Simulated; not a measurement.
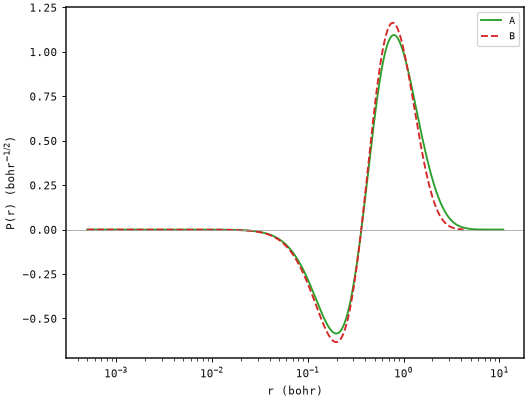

Two charge states of mendelevium were computed: Md³⁺ in [Rn] 5f11 7p1 (high spin); Md⁸⁺ in [Xe] 4f14 5d10 5f8 6s2 6p5 (high spin). Level of theory: scalar-relativistic Kohn-Sham, r2SCAN, spin-polarised, spherical densities, finite nucleus. Computed with the in-house radial solver.

The plot shows P(r) = r R(r) of the 5f up orbital in both runs (large components where relativistic).

**Assign A and B.**

A is Md³⁺ in [Rn] 5f11 7p1 (high spin) (⟨r⟩ = 0.993 bohr, eigenvalue −45.9 eV); B is Md⁸⁺ in [Xe] 4f14 5d10 5f8 6s2 6p5 (high spin) (⟨r⟩ = 0.906 bohr, eigenvalue −131.6 eV). Fewer electrons screen less, so the orbital shrinks.

Cost: of two timed runs behind this, the shorter took 0.64 s of wall time and the longer 0.66 s, on one thread (processor not recorded).
